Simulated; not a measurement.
# How long are the bonds of CdTe₀.₈₁₂Se₀.₁₈₈?

A zinc-blende alloy, CdTe₀.₈₁₂Se₀.₁₈₈, in a cell of 32 atoms, relaxed to a mean lattice constant of 6.540 Å. Calculated with the PBE functional (a plane-wave cutoff of 420 eV and 4 × 2 × 2 k-points). The mixed sites were filled with the most evenly mixed of several hundred random fillings, and cell and atoms were relaxed.

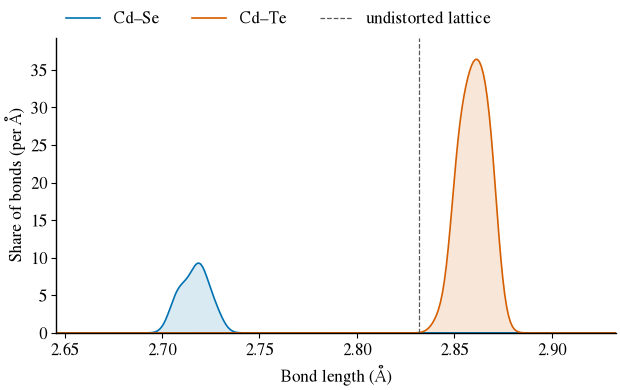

Cd–Se bonds average 2.717 Å and Cd–Te bonds 2.860 Å. On the undistorted lattice of this size all of them would measure 2.832 Å (dashed). X-ray diffraction sees that mean lattice; the bonds keep much of their own lengths by bending the angles. The curves are smoothed by 0.004 Å.

Measured cost: 93 s on 8 threads of Intel Xeon at 2.70GHz, shared host (cell relaxation, PBE, Cd16Te13Se3, 32 atoms, k-mesh 4×2×2, cutoff 420 eV).
